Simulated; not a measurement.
# BN (P1): G0W0 quasiparticle calculation from a Python script

How far does GW move the levels of BN (P1)? Aim: a G0W0 quasiparticle calculation, for BN (P1), run from a script.

All numbers are computed with the Python package of the program. Level of theory: G0W0 on DFT LDA, plane waves, PAW.

## (1) The system

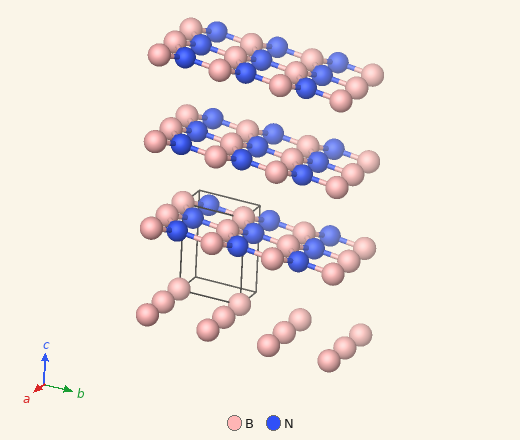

The structure that the script starts from, seen slightly off an axis (boron pink, nitrogen blue). 3×3×3 cells are drawn. Atoms on cell faces are repeated.

The script reads POSCAR:

```text
BN
1.0
   2.50804092    0.00000000    0.00000000
  -1.24671076    2.17623104    0.00000000
  -0.63066508   -1.08811552    3.02254000
B N
1 1
Direct
   0.97964300    0.98349900    0.00180600
   0.66850600    0.33238500    0.98499900
```

## (2) The script

The input, bn_gw.py:

```python
"""One-shot GW for BN."""

import warnings

import dft
from ase.io import read

FUNCTIONAL = "lda"
MESH = (5, 5, 4)
SMEARING = "fixed"


def main() -> None:
    warnings.simplefilter("ignore", dft.DeckWarning)

    atoms = read("POSCAR", format="vasp")
    bn = dft.Crystal.from_ase(atoms)

    calc = (
        bn.calculation()
        .functional(FUNCTIONAL)
        .kpoints(mesh=MESH)
        .occupations(SMEARING)
        .gw(empty_bands=40, screening_cutoff=150, quasiparticle_bands=("v1", "c1"))
    )
    events = []
    done = calc.session().plan().execute(on_event=events.append, runs_dir="gw_run")
    gw = next(e["data"] for e in events if e["event"] == "gw_qp")
    top = gw["frontier_bands"]["highest_filled_band"]
    for qp in gw["qp"]:
        if qp["ik"] == 0:
            print("band", qp["band"], "shift", round(qp["e_qp_ev"] - qp["eps_ks_ev"], 3), "eV, Z =", round(qp["z"], 3))
    for key, label in (("eps_ks_ev", "Kohn-Sham"), ("e_qp_ev", "G0W0")):
        filled = max(qp[key] for qp in gw["qp"] if qp["band"] <= top)
        empty = min(qp[key] for qp in gw["qp"] if qp["band"] > top)
        print(f"{label} gap on the mesh: {empty - filled:.3f} eV")
    print("static dielectric eigenvalues (RPA, this mesh):", [round(e, 3) for e in gw["screening"][0]["eps_tensor_eigenvalues"]])


if __name__ == "__main__":
    main()
```

## (3) What the engine is handed

The engine receives this input:

```yaml
crystal:
  lattice:
    - [2.50804092, 0.0, 0.0]
    - [-1.24671076, 2.17623104, 0.0]
    - [-0.63066508, -1.08811552, 3.02254]
  atoms:
    - { symbol: B, position: [0.979643, 0.9834990000000001, 0.001806] }
    - { symbol: "N", position: [0.668506, 0.33238500000000004, 0.984999] }
kpoints:
  mp_grid:
    grid: [5, 5, 4]
hamiltonian:
  xc: lda
scf:
  occupations:
    method: fixed
gw:
  n_empty_bands: 40
  ecut_chi: 150.0
  qp_bands: [v1, c1]
```

## (4) Launch

Started as:

```
python bn_gw.py
```

Log:

```text
band 4 shift -0.592 eV, Z = 0.806
band 5 shift 0.771 eV, Z = 0.839
Kohn-Sham gap on the mesh: 3.339 eV
G0W0 gap on the mesh: 4.754 eV
static dielectric eigenvalues (RPA, this mesh): [3.039, 4.938, 5.779]
```

Run time: 37 s. Hardware: 1 thread of Intel Xeon Platinum 8259CL at 2.50GHz (Skylake/Cascade Lake), shared host; peak memory 0.44 GiB.

Lines on the test bed's own set-up are left out of the output.

## (5) What the engine kept of the run

From the engine's report, whether the script printed it or not:

| item | value |
| --- | --- |
| SCF cycles in all | 6 |
| k-points solved | 51 |
| plane waves | 321 |
| bands | 8 |
| valence electrons | 8 |
| free energy (eV) | -526.20249 |
| Fermi level (eV) | 5.750 |
| lowest empty less highest filled level on the mesh, by band count (eV) | 3.339 |

## (6) What came out

```
                    quantity                             value
free energy of the DFT start  -526.2025 eV (-263.1012 eV/atom)
       gap on the mesh (DFT)                           3.34 eV
           quasiparticle gap                          4.754 eV
```

On the mesh the gap is 3.34 eV; the true edges may lie between its points. Caveats:
- The k-point mesh is coarse, and energy and stress weren't tested for convergence.
- This cell is a computed structure, which may not be the phase found in nature.
- Mesh, empty bands and screening cutoff are small, so the quasiparticle gap isn't converged, and it is read on the mesh points alone.
